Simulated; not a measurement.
# How the lattice of InAs takes up heat

InAs in the cubic space group F4̄3m, a = 6.087 Å. The phonons behind the curve were computed with PBEsol from force constants that density-functional perturbation theory gave on 3 × 3 × 3 wavevectors, at the computed lattice constants.

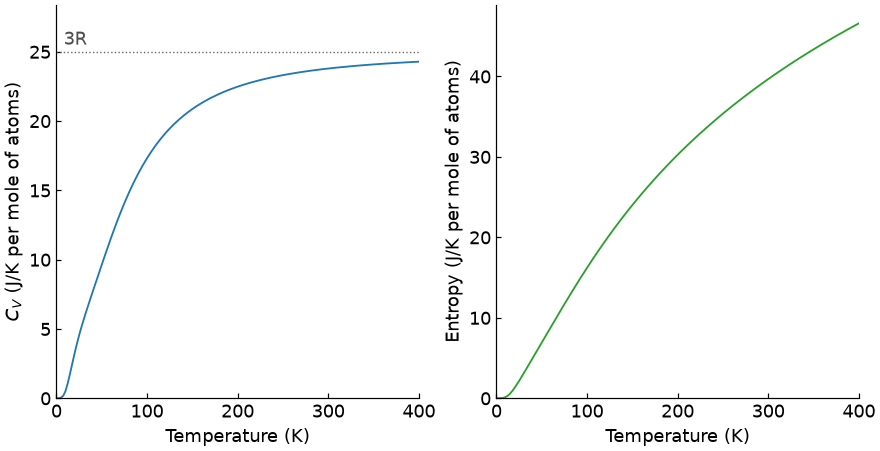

At 300 K the heat capacity is 23.8 J/K per mole of atoms, 95 % of the classical 3R = 24.9. It passes half of the classical value at 65 K. The highest phonon frequency is 221 cm⁻¹, which corresponds to 318 K: far below that temperature the stiffest modes are hardly excited. The vibrational entropy at 300 K is 39.6 J/K per mole of atoms. The calculation is harmonic and at constant volume, so a measured heat capacity at constant pressure lies somewhat higher at high temperature.

The run (DFPT phonons, PBEsol, InAs, 2 atoms, k-mesh 12×12×12, cutoff 420 eV, q-mesh 3×3×3) took 2 min on 2 threads of AMD EPYC 9R45 (Zen 5), shared host.
